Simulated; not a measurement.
## Geometry relaxation, with input and output: H$_{2}$

H$_{2}$, computed with RKS PBE0-D4/def2-TZVP.

Figures and captions count atoms from 1; the log counts them from 0 in places.

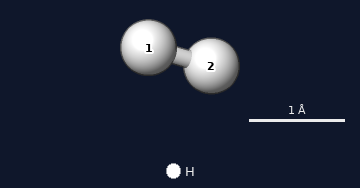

Figure 1. The structure as given in the input (ball-and-stick view, seen at a tilt; atoms are numbered from 1 in the order of the input).

## Key numbers

```tsv
quantity	value
outcome	converged
total energy	−31.7903 eV
mean-field energy	−31.7887 eV
dispersion energy	−0.0016 eV
SCF solution under orbital rotations	stable
largest force (length of the vector) at the end	0.001 eV/Å
dipole moment	0.00 D
hardware	4 CPU threads, shared host
peak memory	0.07 GiB
```

## Input
```yaml
crystal:
  periodic: [false, false, false]
  atoms:
    - {symbol: H, position_ang: [-1.840744, -1.298434, 1.029149]}
    - {symbol: H, position_ang: [-2.397170, -1.688420, 1.338968]}
basis:
  gaussian: {orbitals: def2-TZVP}
hamiltonian: {xc: pbe0, dispersion: d4}
relax: {f_tol: 0.005, max_steps: 200}
```

## What the program printed
```
Functional definition: PBE0
  name "PBE0"
  cite "Adamo & Barone, J. Chem. Phys. 110, 6158 (1999) doi:10.1063/1.478522"
  cite "Perdew, Burke & Ernzerhof, Phys. Rev. Lett. 77, 3865 (1996) doi:10.1103/PhysRevLett.77.3865"
  parent pbe
  parameter a = 0.25
  parameter kappa = 0.804
  parameter beta = 0.06672455060314922
  exchange = (1 - a)*pbe_x(kappa = kappa, mu = beta*pi^2/3) + a*exact_x
  correlation = pbe_c(beta = beta)
88 factors; their error is unknown
mean field evaluation 1: about -31.7045 eV, gradient 5.0e0 eV
mean field evaluation 2: about -31.7888 eV, gradient 7.4e-1 eV
mean field evaluation 4: about -31.7886 eV, gradient 6.0e-2 eV
mean field evaluation 8: about -31.7886 eV, gradient 1.7e-5 eV
mean field -31.78864450 eV, -1.1682111383 hartree, gradient 1.7e-5 eV, S^2 0.000000; 0 other end points of the search recorded, 0 dependent functions left out
the calculation of the forces begins
reference -31.78866037 eV, -1.1682117214 hartree; 1, 1 occupied and 11, 11 virtual orbitals, 88 factors
relax step   1: F+E_penalty+E_count = -31.79025126 eV  Δ(F+E_penalty+E_count) = +0.000e0 eV  max|allowed force component| = 1.793e-2 eV/Å  Δτ_max = 0.0000 Å  (15 SCF iters, accepted)
these checks for a lower state are left out or cut short: starts, cluster_reference, orbital_swaps, neighbouring_geometries, increment
88 factors; their error is unknown
mean field -31.78865275 eV, -1.1682114414 hartree, gradient 4.7e-5 eV, S^2 0.000000; 0 other end points of the search recorded, 0 dependent functions left out
the calculation of the forces begins
reference -31.78866861 eV, -1.1682120243 hartree; 1, 1 occupied and 11, 11 virtual orbitals, 88 factors
relax step   2: F+E_penalty+E_count = -31.79025929 eV  Δ(F+E_penalty+E_count) = -8.030e-6 eV  max|allowed force component| = 4.544e-4 eV/Å  Δτ_max = 0.0003 Å  (12 SCF iters, accepted)
88 factors; their error is unknown
mean field evaluation 16: about -31.7887 eV, gradient 4.7e-5 eV
mean field -31.78865275 eV, -1.1682114414 hartree, gradient 4.7e-5 eV, S^2 0.000000; 1 other end points of the search recorded, 0 dependent functions left out
the calculation of the forces begins
reference -31.78866861 eV, -1.1682120243 hartree; 1, 1 occupied and 11, 11 virtual orbitals, 88 factors
Total energy: -31.79027516 eV, -1.1682710638 hartree
Atom 0 at    -1.840986    -1.298604     1.029284 Å, force    -0.000454    -0.000318     0.000253 eV/Å
Atom 1 at    -2.396928    -1.688250     1.338833 Å, force     0.000454     0.000318    -0.000253 eV/Å
Dipole moment:    -0.000000    -0.000000     0.000000 e Å
```

Cost: the PBE0-D4/def2-TZVP relaxation behind this (2 atoms in its input) needed 0.15 s of wall time on 4 threads (processor not recorded). The program was a development build.
